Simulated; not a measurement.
# Charge states of V_F in ScOF

An F vacancy (V_F) in ScOF (P2₁/c), in a supercell of 192 atoms. The total energies were computed with PBEsol. Formation energies are given with chemical potentials of the pure elements. For F this is the F-rich limit, where the defect costs the most; other conditions shift all charge states alike. The solid line is the lowest formation energy, dotted lines continue each charge state, and the slope is the charge.

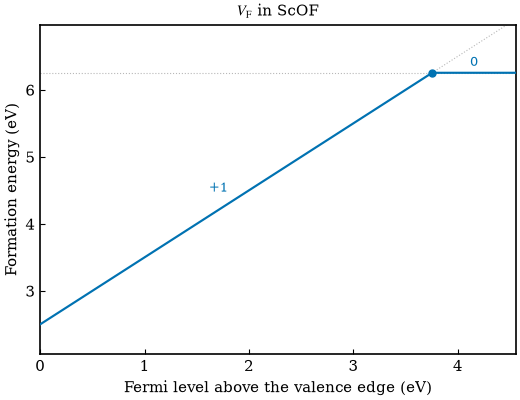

As the Fermi level rises through the gap, the lowest state goes +1 → 0. The transition level is ε(+1/0) = 3.75 eV above the valence edge.

Charge states from +1 to 0 were run. Charged states carry corrections for the periodic images and the potential's zero, of up to 0.07 eV. PBEsol gives a gap of 4.55 eV, probably less than the measured one, and it can misplace deep levels by an eV or more. The host's structure is taken as given; whether ScOF has it at room conditions isn't tested.

Wall times in the study that this comes from, which may hold more runs than are used here, on shared hosts:

| run | level | formula | atoms | charge | k-mesh | cutoff | hardware | runs | wall time |
| --- | --- | --- | --- | --- | --- | --- | --- | --- | --- |
| cell relaxation | PBEsol | ScOF | 12 | 0 | 6×6×6 | 420 eV | 1 × NVIDIA GB200 with 12 threads of Arm Neoverse V2 | 1 | 6 s |
| DFPT phonons | PBEsol | ScOF | 12 | 0 | 5×5×5 | 420 eV | 1 × NVIDIA GB200 with 12 threads of Arm Neoverse V2 | 1 | 12 s |
| SCF | PBEsol | ScOF | 12 | 0 | 6×6×6 | 420 eV | 1 × NVIDIA GB200 with 12 threads of Arm Neoverse V2 | 1 | 1.4 s |
| SCF | PBEsol | ScOF | 192 | 0 | 1×1×1 | 420 eV | 1 × NVIDIA GB200 with 12 threads of Arm Neoverse V2 | 1 | 1.9 s |
| relaxation of atoms | PBEsol | ScOF | 192 | 0 | 1×1×1 | 420 eV | 1 × NVIDIA GB200 with 12 threads of Arm Neoverse V2 | 2 | 3.3 to 5.7 s each |
| relaxation of atoms | PBEsol | Sc64O64F63 | 191 | +1 | 1×1×1 | 420 eV | 1 × NVIDIA GB200 with 12 threads of Arm Neoverse V2 | 1 | 8.5 s |
| relaxation of atoms | PBEsol, spin-polarised | Sc64O64F63 | 191 | 0 | 1×1×1 | 420 eV | 1 × NVIDIA GB200 with 12 threads of Arm Neoverse V2 | 1 | 12 s |
| relaxation of atoms | PBEsol | ScOF | 24 | 0 | 2×2×2 | 420 eV | 1 × NVIDIA GB200 with 12 threads of Arm Neoverse V2 | 1 | 1.7 s |
| SCF, from a saved state | PBEsol | Sc64O64F63 | 191 | +1 | 1×1×1 | 420 eV | 1 × NVIDIA GB200 with 12 threads of Arm Neoverse V2 | 1 | 4.4 s |
| SCF, from a saved state | PBEsol, spin-polarised | Sc64O64F63 | 191 | 0 | 1×1×1 | 420 eV | 1 × NVIDIA GB200 with 12 threads of Arm Neoverse V2 | 1 | 5.1 s |
| SCF and fields at the nuclei, from a saved state | PBEsol, spin-polarised | Sc64O64F63 | 191 | 0 | 1×1×1 | 420 eV | 1 × NVIDIA GB200 with 12 threads of Arm Neoverse V2 | 1 | 16 s |
| SCF | PBEsol | ScOF | 24 | 0 | 2×2×2 | 420 eV | 1 × NVIDIA GB200 with 12 threads of Arm Neoverse V2 | 1 | 2 s |
| SCF and bands | PBEsol | ScOF | 12 | 0 | 6×6×6 | 420 eV | 1 × NVIDIA GB200 with 12 threads of Arm Neoverse V2 | 1 | 3.7 s |
| place-levels (post-processing) | PBEsol | Sc64O64F63 | 191 | 0 | – | – | 12 threads of Arm Neoverse V2 | 1 | 0.31 s |

Each time is that of one step. Some steps read the files of earlier runs, which need not all be listed here.
